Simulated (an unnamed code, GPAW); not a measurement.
# Bands by layer and vacuum level of the (001) face of WSi2 (12-atom slab), part 2 of 3

How far below the vacuum do the levels of the (001) face of WSi2 (12-atom slab) lie, and where along the normal do they sit? Spin–orbit coupling is left out of the bands unless a step names it.

The unnamed code and GPAW 26.7.0; DFT, PBE, plane-wave PAW, default files, scalar-relativistic.

So far, work function, upper face (eV): step 3 (relaxing the atoms) 4.49.

### Step 4. Bands by layer (continued)

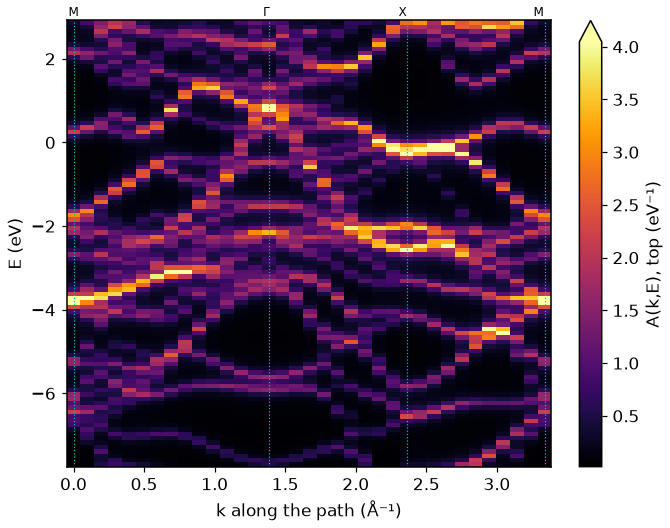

A(k,E), top over k along the path and E. Zero: Fermi level.

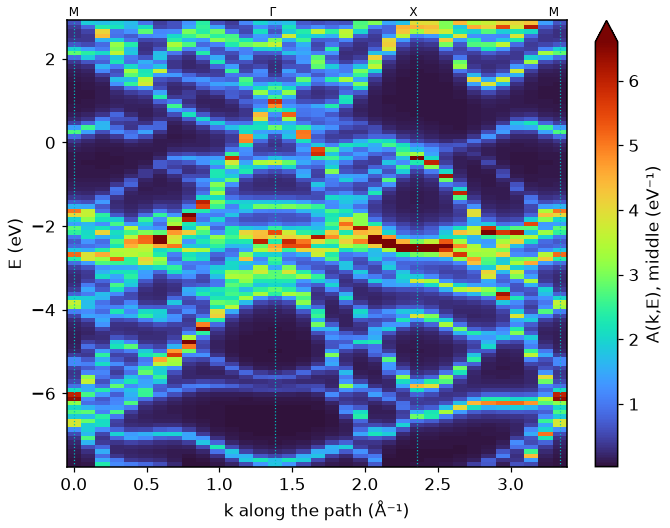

A(k,E), middle over k along the path and E. Zero: Fermi level.

Peaks of A(k,E) at the labelled points: for each region the eleven nearest the zero at most, each over 6 % of that point's highest, and the highest may be left out; weight and spread sum the levels within three half widths or 0.3 eV, so near peaks share levels. Peaks of the spectral function, the first 40 of 88 rows:

| point | weight on | E (eV) | A (1/eV) | weight near the peak | rms spread of levels (eV) |
| --- | --- | --- | --- | --- | --- |
| M | total | -6.06 | 11.47 | 4 | 0.056 |
| M | total | -5.24 | 8.256 | 2 | 0 |
| M | total | -3.76 | 17.05 | 6 | 0.064 |
| M | total | -2.7 | 8.323 | 2 | 0 |
| M | total | -2.1 | 8.931 | 2 | 0 |
| M | total | -1.78 | 11.17 | 4 | 0.059 |
| M | total | -1.68 | 11.06 | 4 | 0.059 |
| M | total | 0.26 | 7.956 | 2 | 0 |
| M | total | 2.16 | 8.082 | 2 | 0 |
| M | top | -6.12 | 1.664 | 0.566 | 0.056 |
| M | top | -6.06 | 1.73 | 0.566 | 0.056 |
| M | top | -5.24 | 2.209 | 0.539 | 0 |
| M | top | -3.76 | 7.012 | 2.192 | 0.055 |
| M | top | -2.7 | 1.474 | 0.341 | 0 |
| M | top | -2.1 | 2.423 | 0.54 | 0 |
| M | top | -1.78 | 3.567 | 1.038 | 0.052 |
| M | top | 0.26 | 2.259 | 0.568 | 0 |
| M | top | 2.16 | 2.252 | 0.558 | 0 |
| M | middle | -6.14 | 6.351 | 2.735 | 0.136 |
| M | middle | -6.06 | 6.388 | 2.268 | 0.056 |
| M | middle | -5.24 | 1.59 | 0.366 | 0 |
| M | middle | -3.88 | 4.607 | 1.374 | 0.055 |
| M | middle | -2.7 | 5.274 | 1.298 | 0 |
| M | middle | -2.1 | 3.592 | 0.812 | 0 |
| M | middle | -1.66 | 5.875 | 1.637 | 0.044 |
| M | middle | 0.26 | 2.83 | 0.71 | 0 |
| M | middle | 2.16 | 3.311 | 0.817 | 0 |
| Γ | total | -3.16 | 5.828 | 3 | 0.127 |
| Γ | total | -2.84 | 5.181 | 1 | 0 |
| Γ | total | -2.52 | 9.228 | 3 | 0.139 |
| Γ | total | -2.14 | 14.41 | 4 | 0.038 |
| Γ | total | -1.5 | 8.388 | 2 | 0 |
| Γ | total | -0.46 | 8.201 | 2 | 0 |
| Γ | total | 0.34 | 8.7 | 2 | 0 |
| Γ | total | 0.86 | 16.36 | 6 | 0.085 |
| Γ | total | 1.32 | 8.792 | 2 | 0 |
| Γ | total | 2.32 | 9.535 | 3 | 0.053 |
| Γ | total | 2.84 | 4.314 | 1 | 0 |
| Γ | top | -3.3 | 1.914 | 0.999 | 0.134 |
| Γ | top | -2.84 | 0.871 | 0.164 | 0 |

The DOS has structure finer than the step of the table below, so its rows give means over 2 eV, whole bins alone (the curve runs from -15.5 to 2.67 eV). Peaks (eV: height): total -9.0: 4.58, -4.5: 6.49, -2.2: 16.4, -0.3: 6.21; W 5d -2.2: 8.72, -0.2: 4.03; Si 3p -5.9: 2.36, -4.5: 3.21, -2.2: 6.55, 0.4: 2.26; Si 3s -10.8: 1.07, -9.0: 2.36, -8.0: 1.54, -7.3: 1.19; W 6s -12.3: 0.295, -10.0: 0.302, -4.5: 0.364, 2.5: 0.360.

* holds the states left over by the projection beside any projected weight of its own. The DOS by E, zero at the Fermi level; means over each step; values in states/eV/cell:

| E (eV) | total | W 5d | Si 3p | Si 3s | W 6s | W 6p* |
| --- | --- | --- | --- | --- | --- | --- |
| -14 | 0.192 | 8.0e-4 | 0.0214 | 0.104 | 0.0644 | 9.0e-4 |
| -12 | 1.24 | 0.0415 | 0.333 | 0.626 | 0.224 | 0.0173 |
| -10 | 2.90 | 0.412 | 0.826 | 1.39 | 0.217 | 0.0502 |
| -8 | 2.99 | 0.689 | 0.946 | 1.22 | 0.0888 | 0.0411 |
| -6 | 3.41 | 0.913 | 1.68 | 0.555 | 0.205 | 0.0535 |
| -4 | 5.81 | 2.37 | 2.53 | 0.532 | 0.218 | 0.152 |
| -2 | 8.96 | 4.87 | 3.35 | 0.389 | 0.0677 | 0.289 |
| 0 | 4.54 | 2.42 | 1.47 | 0.422 | 0.0579 | 0.174 |

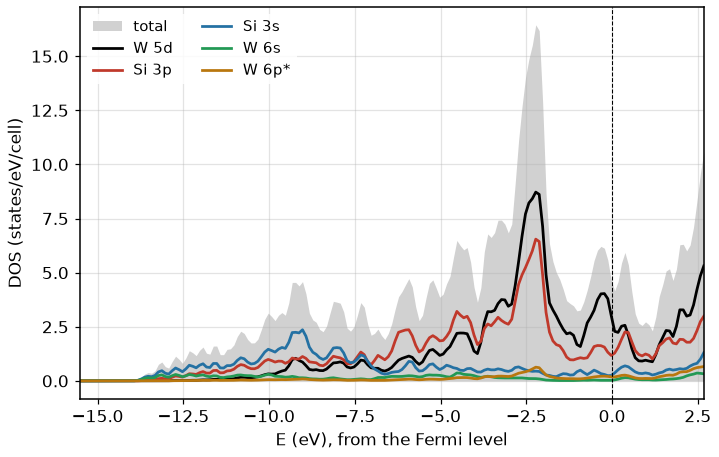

DOS, plotted against E.

Sums over each group's atoms; a table of it gives point samples, which can step over narrow peaks. Table of DOS of the group by E, zero at the Fermi level; 7 of 12 lines; values in states/eV:

| E (eV) | other layers: W 5d | other layers: Si 3p | layer 2: W 5d | middle: Si 3p | other layers: Si 3s | layer 1: Si 3p | layer 3: Si 3p |
| --- | --- | --- | --- | --- | --- | --- | --- |
| -15 | 0 | 0 | 0 | 0 | 0 | 0 | 0 |
| -14 | 1.3e-5 | 1.9e-4 | 0 | 9.4e-5 | 0.00243 | 5.3e-5 | 9.0e-5 |
| -13 | 0.00419 | 0.0549 | 0.00103 | 0.0393 | 0.232 | 0.00715 | 0.0152 |
| -12 | 0.0297 | 0.186 | 0.00591 | 0.114 | 0.317 | 0.0145 | 0.0434 |
| -11 | 0.0953 | 0.278 | 0.0192 | 0.204 | 0.383 | 0.0179 | 0.0830 |
| -10 | 0.245 | 0.443 | 0.0638 | 0.289 | 0.680 | 0.0426 | 0.160 |
| -9 | 0.617 | 0.485 | 0.180 | 0.280 | 1.11 | 0.0795 | 0.181 |
| -8 | 0.604 | 0.612 | 0.236 | 0.232 | 0.558 | 0.0515 | 0.184 |
| -7 | 0.493 | 0.470 | 0.145 | 0.296 | 0.397 | 0.0304 | 0.108 |
| -6 | 0.825 | 1.03 | 0.259 | 0.833 | 0.372 | 0.125 | 0.300 |
| -5 | 0.900 | 1.03 | 0.381 | 0.383 | 0.291 | 0.258 | 0.260 |
| -4 | 1.14 | 1.14 | 0.427 | 0.421 | 0.255 | 0.317 | 0.286 |
| -3 | 2.90 | 1.45 | 0.836 | 0.743 | 0.248 | 0.366 | 0.315 |
| -2 | 4.80 | 2.16 | 1.72 | 1.40 | 0.160 | 0.432 | 0.574 |
| -1 | 1.39 | 0.498 | 0.483 | 0.137 | 0.190 | 0.295 | 0.0862 |
| 0 | 1.97 | 0.680 | 1.01 | 0.115 | 0.189 | 0.462 | 0.0534 |
| 1 | 0.687 | 0.597 | 0.233 | 0.0898 | 0.154 | 0.415 | 0.0571 |
| 2 | 2.22 | 0.968 | 0.770 | 0.344 | 0.237 | 0.288 | 0.225 |

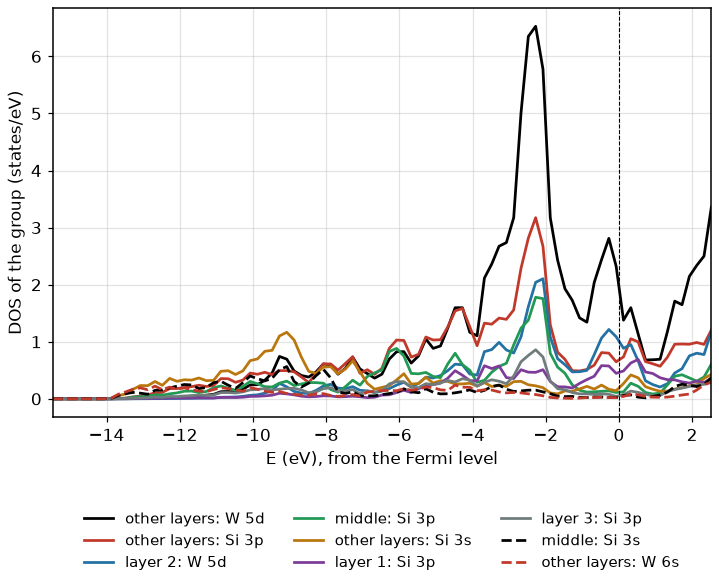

DOS of the group against E.

This run's widths, added to any smearing of the DOS itself: Gaussian 0.45 eV, Lorentzian 0.2 eV plus 0.03 an eV of depth. Table of intensity by binding energy, zero at the Fermi level; values in % of the maximum within 13 eV:

| binding energy (eV) | 21.2 eV | 40.8 eV | 1253.6 eV | 1486.7 eV | 8047.8 eV |
| --- | --- | --- | --- | --- | --- |
| 0 | 29.0 | 33.1 | 27.6 | 27.6 | 27.4 |
| 2 | 85.2 | 87.1 | 84.1 | 84.1 | 83.8 |
| 4 | 32.8 | 37.0 | 35.0 | 34.6 | 35.0 |
| 6 | 15.6 | 17.6 | 19.6 | 19.2 | 19.6 |
| 8 | 11.6 | 15.1 | 18.1 | 17.6 | 17.7 |
| 10 | 5.78 | 7.91 | 12.9 | 12.4 | 13.6 |
| 12 | - | 2.00 | 5.14 | 4.92 | 6.27 |
| 14 | - | 0.404 | 0.928 | 0.897 | 1.22 |

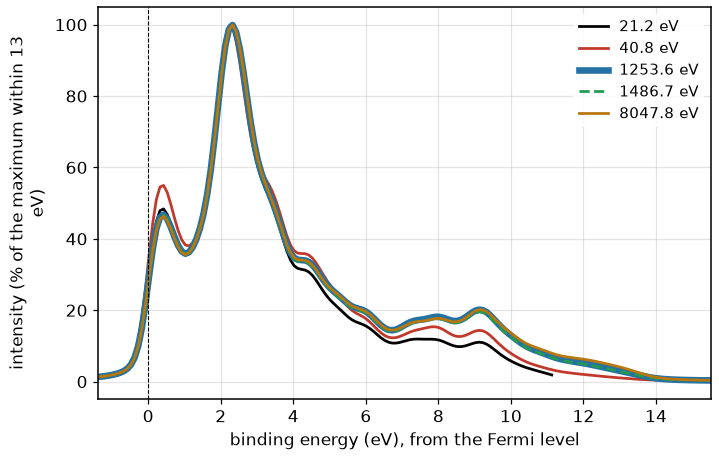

Intensity against binding energy.

Maxima picked by a test of local sharpness, so broad peaks and shoulders can be missing; peaks within 0.45 eV of a curve's cut are left out. Valence peaks, by row:

| photon energy (eV) | binding energy (eV) | height (% of the maximum within 13 eV) | main shell | its share (%) |
| --- | --- | --- | --- | --- |
| 21.2 | 9.15 | 11.03 | W 5d | 90.62 |
| 21.2 | 2.3 | 100 | W 5d | 97.68 |
| 21.2 | 0.4 | 48.53 | W 5d | 97.99 |
| 40.8 | 9.15 | 14.36 | W 5d | 67.37 |
| 40.8 | 7.85 | 15.37 | W 5d | 72.58 |
| 40.8 | 2.25 | 100 | W 5d | 93.44 |
| 40.8 | 0.4 | 55.18 | W 5d | 91.28 |
| 1254 | 9.15 | 20.17 | Si 3s | 46.67 |
| 1254 | 7.95 | 18.17 | W 5d | 55.24 |
| 1254 | 2.3 | 100 | W 5d | 92 |
| 1254 | 0.4 | 46.84 | W 5d | 91.91 |
| 1487 | 9.15 | 19.52 | W 5d | 48.62 |
| 1487 | 7.95 | 17.63 | W 5d | 57.5 |
| 1487 | 2.3 | 100 | W 5d | 93.07 |
| 1487 | 0.4 | 46.76 | W 5d | 92.86 |
| 8048 | 9.15 | 20.18 | W 5d | 47.8 |
| 8048 | 8 | 17.72 | W 5d | 57.37 |
| 8048 | 2.3 | 100 | W 5d | 94.77 |
| 8048 | 0.4 | 46.35 | W 5d | 94.1 |

The planar mean, electrostatic potential oscillates, so the rows of the table below give means over windows of 2 Å about each position, cut where the curve ends. Its maxima inside the range that stand out by 2 % of the span (Å: eV): 11.2: -7.92, 12.4: -10.1, 14.0: -10.6, 15.2: -7.63, 16.3: -10.6, 18.0: -10.1, 19.1: -7.92. Its minima: 9.3: -15.5, 11.9: -11.1, 13.2: -15.4, 14.5: -11.1, 15.9: -11.1, 17.1: -15.4, 18.4: -11.1, 21.1: -15.5.

From the Fermi level. Planar mean, electrostatic potential against z; means over each step:

| z (Å) | planar mean, electrostatic potential (eV) |
| --- | --- |
| 0 | 4.51 |
| 2 | 4.51 |
| 4 | 4.51 |
| 6 | 4.01 |
| 8 | -7.97 |
| 10 | -12.3 |
| 12 | -10.4 |
| 14 | -12.0 |
| 16 | -10.8 |
| 18 | -11.6 |
| 20 | -11.2 |
| 22 | -10.5 |
| 24 | 3.31 |
| 26 | 4.51 |
| 28 | 4.51 |
| 30 | 4.51 |

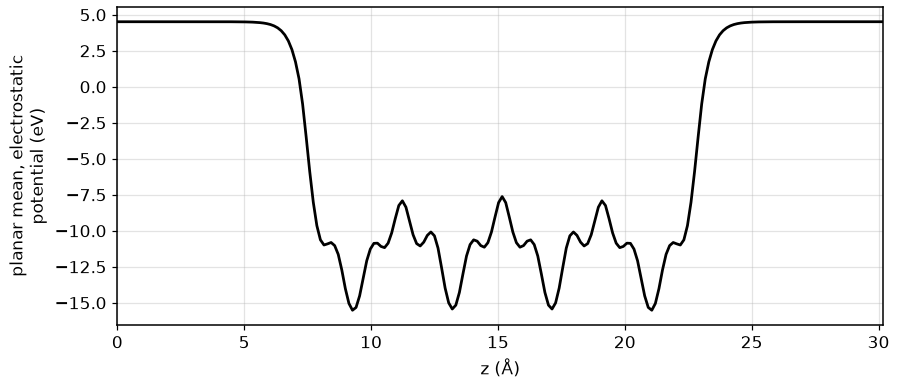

Planar mean, electrostatic potential against z.

Shapes are the site's partial DOS without matrix elements, which overweights lines from ligand s bands. The intensity by emission energy less the core level's binding energy, zero at the Fermi level; read off at these points; values in % of the unpolarised maximum:

| emission energy less the core level's binding energy (eV) | Si K-beta | Si K-beta, E along x | Si K-beta, E along y | Si K-beta, E along z | Si L2,3 | W L-beta5 |
| --- | --- | --- | --- | --- | --- | --- |
| -14.0 | 1.64 | 1.61 | 1.61 | 1.71 | 4.58 | 9.13 |
| -12.0 | 8.79 | 9.12 | 9.12 | 8.13 | 35.8 | 14.9 |
| -10.0 | 19.2 | 17.7 | 17.7 | 22.3 | 70.1 | 25.0 |
| -8.0 | 23.8 | 20.4 | 20.4 | 30.7 | 69.1 | 38.6 |
| -6.0 | 43.1 | 44.4 | 44.4 | 40.4 | 35.0 | 57.9 |
| -4.0 | 58.9 | 63.3 | 63.3 | 50.2 | 28.1 | 86.5 |
| -2.4 | 99.7 | 107 | 107 | 85.3 | 26.8 | 100.0 |
| -2.3 | 99.2 | 107 | 107 | 83.5 | 25.2 | 99.8 |
| -2.0 | 84.9 | 92.5 | 92.5 | 69.9 | 19.6 | 98.4 |
| 0.0 | 19.3 | 12.1 | 12.1 | 31.6 | 8.51 | 67.0 |

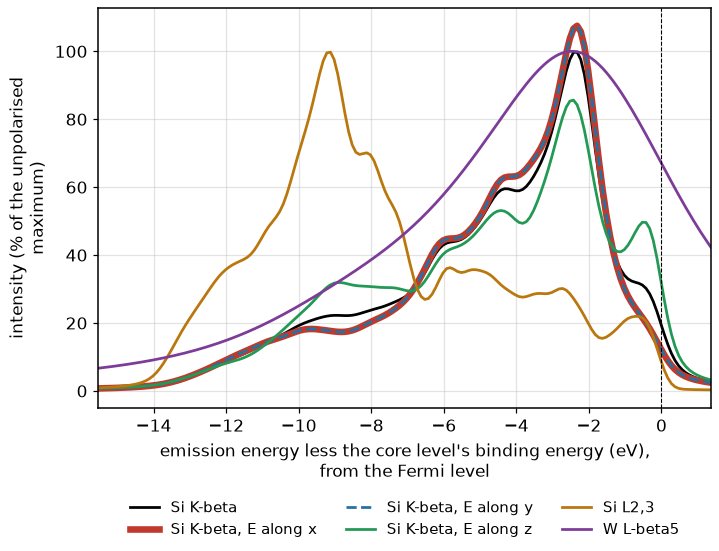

Intensity against emission energy less the core level's binding energy.

Sums over each group's atoms; left-over states aren't shared out by site. Site centres, by row:

| group | element | shell | occupied states | centre of occupied part (eV) | centre up to the window's top (eV) |
| --- | --- | --- | --- | --- | --- |
| layer 1 | Si | 3s | 1.48 | -6.72 | -6.128 |
| layer 1 | Si | 3p | 2.456 | -3.401 | -1.939 |
| layer 2 | W | 6s | 0.5509 | -7.94 | -6.551 |
| layer 2 | W | 5d | 5.403 | -3.216 | -2.016 |
| layer 3 | Si | 3s | 1.162 | -8.248 | -6.776 |
| layer 3 | Si | 3p | 2.628 | -5.024 | -3.979 |
| middle | Si | 3s | 2.371 | -8.135 | -6.461 |
| middle | Si | 3p | 5.294 | -4.939 | -4.022 |
| other layers | Si | 3s | 4.996 | -7.765 | -6.541 |
| other layers | Si | 3p | 10.33 | -4.623 | -3.431 |
| other layers | W | 6s | 1.645 | -7.952 | -6.503 |
| other layers | W | 5d | 16.28 | -3.308 | -2.148 |

Shapes are the site's partial DOS without matrix elements, which overweights lines from ligand s bands. Emission peaks, by row:

| line | energy (eV) | height (%) |
| --- | --- | --- |
| Si K-beta | -4.3 | 59.56 |
| Si K-beta | -2.35 | 100 |
| Si K-beta, E along x | -2.35 | 107.6 |
| Si K-beta, E along y | -2.35 | 107.6 |
| Si K-beta, E along z | -8.9 | 31.94 |
| Si K-beta, E along z | -4.4 | 53.11 |
| Si K-beta, E along z | -2.45 | 85.75 |
| Si K-beta, E along z | -0.5 | 49.83 |
| Si L2,3 | -9.15 | 100 |
| Si L2,3 | -8.15 | 70.11 |
| Si L2,3 | -5.85 | 36.33 |
| Si L2,3 | -5.15 | 35.72 |
| Si L2,3 | -2.75 | 30.19 |
| Si L2,3 | -0.65 | 21.96 |
| W L-beta5 | -2.45 | 100 |

The spectra weight each projected shell by its atomic cross section (Dirac–Hartree–Slater) and angular factor, for linear light with the analyser at 54.7° from the polarisation. Broadening, on top of any smearing of the DOS itself: a Gaussian of 0.45 eV and a Lorentzian of 0.2 eV plus 0.03 times the binding energy (full widths), Fermi edge at 300 K. Each atom is damped by exp[−depth/(λ cos θ)], θ = 60° from the normal, λ from the universal curve. Curves are cut 10 eV under the photon energy, above any shell that the free atom's threshold puts out of reach, or at the lower edge of the window: 11.2 eV at 21.2 eV, 15.6 eV at 40.8 eV, 15.6 eV at 1253.6 eV, 15.6 eV at 1486.7 eV and 15.6 eV at 8047.8 eV. A star in tables and legends marks shells that hold the states left over by the projection (1.7 % of the filled ones), a stand-in for orbitals that the files don't project on. Dipole terms alone, which is rough above 3 keV; no background, satellites or final-state effects.

Share of each shell in the spectrum's area (%), by photon energy:

| shell | 21.2 eV | 40.8 eV | 1253.6 eV | 1486.7 eV | 8047.8 eV |
| --- | --- | --- | --- | --- | --- |
| Si 3s | 1.0 | 5.7 | 14.5 | 13.8 | 13.5 |
| Si 3p | 2.5 | 7.7 | 5.7 | 4.6 | 1.0 |
| W 6s | 0.0 | 0.1 | 1.3 | 1.4 | 5.1 |
| W 5d | 96.2 | 86.3 | 78.2 | 79.9 | 79.5 |

Regions along c: top from 19.1 to 26.3 Å, middle from 12.0 to 18.4 Å.

States with weight above 0.08 nearest the zero at M of the zone, within the window kept, -8.0 to 3.0 eV (levels that the program groups as degenerate share a row):

| E (eV) | weight, total | weight, top | weight, middle |
| --- | --- | --- | --- |
| -5.24 | 2.00 | 0.54 | 0.37 |
| -3.88 | 2.00 | 0.41 | 1.04 |
| -3.78 | 2.00 | 0.88 | 0.20 |
| -3.73 | 2.00 | 0.91 | 0.13 |
| -2.69 | 2.00 | 0.34 | 1.30 |
| -2.10 | 2.00 | 0.54 | 0.81 |
| -1.78 | 2.00 | 0.77 | 0.27 |
| -1.67 | 2.00 | 0.27 | 1.37 |
| 0.27 | 2.00 | 0.57 | 0.71 |
| 2.17 | 2.00 | 0.56 | 0.82 |

States with weight above 0.08 nearest the zero at Γ of the zone, within the window kept, -8.0 to 3.0 eV (levels that the program groups as degenerate share a row):

| E (eV) | weight, total | weight, top | weight, middle |
| --- | --- | --- | --- |
| -1.50 | 2.00 | 0.56 | 0.77 |
| -0.47 | 2.00 | 0.51 | 0.92 |
| 0.35 | 2.00 | 0.55 | 0.68 |
| 0.72 | 1.00 | 0.43 | 0.05 |
| 0.83 | 1.00 | 0.31 | 0.37 |
| 0.85 | 1.00 | 0.44 | 0.11 |
| 0.85 | 1.00 | 0.45 | 0.06 |
| 0.93 | 1.00 | 0.19 | 0.62 |
| 1.00 | 1.00 | 0.06 | 0.88 |
| 1.33 | 2.00 | 0.60 | 0.68 |

States with weight above 0.08 nearest the zero at X of the zone, within the window kept, -8.0 to 3.0 eV (levels that the program groups as degenerate share a row):

| E (eV) | weight, total | weight, top | weight, middle |
| --- | --- | --- | --- |
| -3.29 | 2.00 | 0.40 | 0.93 |
| -2.56 | 2.00 | 0.91 | 0.15 |
| -2.55 | 2.00 | 0.24 | 1.46 |
| -2.50 | 2.00 | 0.09 | 1.75 |
| -2.00 | 2.00 | 0.99 | 0.01 |
| -0.37 | 2.00 | 0.13 | 1.61 |
| -0.27 | 2.00 | 0.92 | 0.12 |
| -0.11 | 2.00 | 0.85 | 0.23 |
| 2.72 | 2.00 | 0.39 | 1.13 |
| 2.88 | 2.00 | 0.62 | 0.74 |

The largest force component on a free atom is 0.050 eV/Å, a little over the usual target of 0.03 eV/Å. At the Fermi level the DOS is 4.49 states/eV a cell, and on the broadened curves W 5d holds 63 % of the total there.

The run (unnamed code, SCF, states at listed k-points and DOS, PBE, Si2W, 12 atoms, k-mesh 12×12×1, cutoff 420 eV) took 12 s on 8 threads of Arm Neoverse V2, shared host.

(Continued in part 3 of 3.)

[Hosts, paths, dates, database ids (printed as entryN), source tags and the programs' standing remarks are cut or masked in the printed files.]

[Maps of the electrostatic potential energy from the unnamed code leave out the sawtooth potential of an applied field or a dipole correction, so their vacuum need not be flat; work functions include it.]
